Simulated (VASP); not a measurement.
# Electron bands of Sb₂Se₃

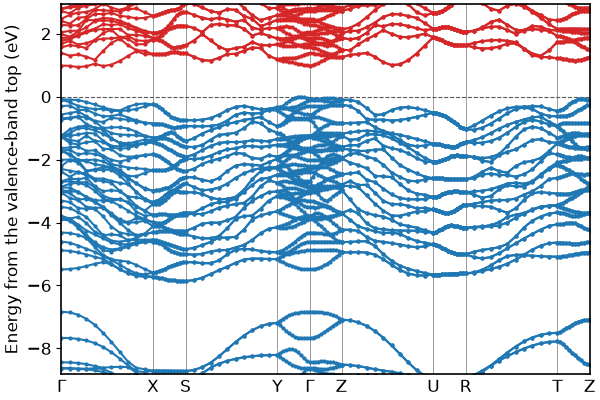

Antimonselite (Sb₂Se₃) in the orthorhombic space group Pnma; a = 11.287 Å, b = 3.935 Å and c = 11.083 Å. These bands were computed with TB-mBJ in VASP (2 × 6 × 2 k-points). Dots are the computed points. Zero is the top of the valence band.

On the lines shown, the highest filled state is between Γ and Y (about 27 % of the way from Γ), the lowest empty one between Γ and X (about 18 % of the way from Γ). That makes an indirect gap of 0.94 eV. Vertical transitions start at 1.02 eV, between Γ and Y (about 18 % of the way from Γ). The uppermost set of filled bands, 36 in number, spans 5.9 eV on these lines. The run leaves out spin–orbit coupling, which for Sb splits and shifts bands noticeably.

| point | highest filled (eV) | lowest empty (eV) | difference (eV) |
| --- | --- | --- | --- |
| Γ | −0.09 | 0.99 | 1.07 |
| X | −0.25 | 1.35 | 1.59 |
| S | −0.75 | 1.37 | 2.12 |
| Y | −0.34 | 1.19 | 1.52 |
| Z | −0.10 | 1.25 | 1.35 |
| U | −0.51 | 1.88 | 2.39 |
| R | −1.03 | 1.63 | 2.66 |
| T | −0.46 | 1.22 | 1.67 |

Measured cost: 9.5 min on 8 MPI ranks of AMD EPYC 7R43 (Zen 3), shared host (VASP, SCF and bands, TB-mBJ, Sb2Se3, 20 atoms, k-mesh 2×6×2, cutoff 400 eV).
